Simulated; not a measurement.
The system is KFe2Se2, space group I4/mmm.

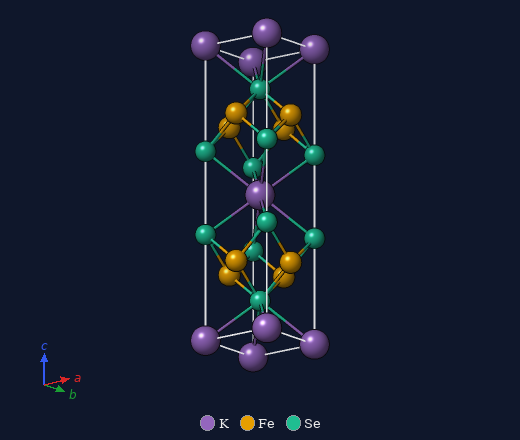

The structure (potassium purple, iron orange, selenium teal). Some periodic images of atoms are drawn too.

The structure is tetragonal, space group I4/mmm (No. 139). Conventional cell: a = 3.784 Å, b = 3.784 Å, c = 14.906 Å, α = 90.00°, β = 90.00°, γ = 90.00°. Nearest to K lie 8 Se at 3.40 Å and 4 K at 3.78 Å. Nearest to Fe lie 4 Se at 2.49 Å and 4 Fe at 2.68 Å. Nearest to Se lie 4 Fe at 2.49 Å and 4 K at 3.40 Å. Farther neighbours and most contacts between anions are not listed.

```
K Fe Se
1.0
    -1.89178    1.89178    7.45324
     1.89178   -1.89178    7.45324
     1.89178    1.89178   -7.45324
K Fe Se
1 2 2
Direct
  0.00000 0.00000 0.00000
  0.75000 0.25000 0.50000
  0.25000 0.75000 0.50000
  0.64118 0.64118 0.00000
  0.35882 0.35882 0.00000
```

Method: PBEsol with U = 4.5 eV on Fe d; plane-wave spin-polarised DFT, collinear, default PAW files, self-consistent single point. Settings: cutoff 420 eV, 10×10×10 k-mesh, Fermi-Dirac occupations, smearing width 0.05 eV, search for lower states off, initial order antiferro +-, supercell matrix ([1, 0, 0], [0, 1, 0], [0, 0, 1]), start orbitals matrices of the lowest run so far, PAW set soft 2, starting moments 0 4 -4 0 0 μB. Functional: PBEsol with U = 4.5 eV on Fe d. The cell is a computed entry of a database, at its computed volume; whether it is the phase that this substance takes at low temperature was not checked, so the results belong to this structure alone. The program's own search for lower states was off in the run that this rests on. This state has no gap, for one spin at least.

In doubt: warnings of the run leave room for a lower electronic state, so energies may not be the lowest and differences between runs may mislead.

Q: What does the calculation give for the site moment?

Opposed moments of equal size cancel, so the cell has no net moment. Symmetry leaves 3 kinds of site among the 5 atoms, and equivalent atoms carry values of equal size. Of the site moment by atom, the largest in size is 2.87 μB, on Fe2.

Site moment by atom:

| atom | site moment (μB) |
| --- | --- |
| K1 | 0.00 |
| Fe2 | 2.87 |
| Fe3 | -2.87 |
| Se4 | 0.00 |
| Se5 | 0.00 |

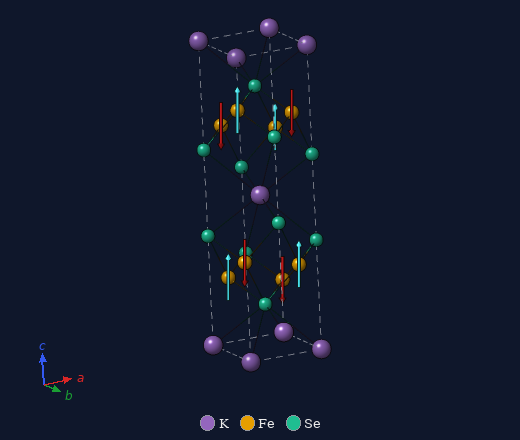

Site moment as arrows, the longest 2.87 μB. Up and down stand for the sign. Arrows give size and sign along the axis of quantisation, drawn up and down the page. The two directions have two colours.

The run (SCF, PBEsol+U, spin-polarised, KFe2Se2, 5 atoms, k-mesh 10×10×10, cutoff 420 eV) took 53 s on 4 threads of Arm Neoverse V2, shared host.

[Logs and program files are shortened in this print: banners, set-up blocks, solver, clock and traceback lines can be left out without a mark of their own.]

[Logs are printed without paths, hosts, clocks, repeated set-up lines and the standing remarks that a program may print on its own settings, such as how far it seeks lower states.]

[Hosts, paths, dates, database ids (printed as entryN), source tags and the programs' standing remarks are cut or masked in the printed files.]

[Where a cell is said to come from a database of computed structures, the database is the Materials Project.]
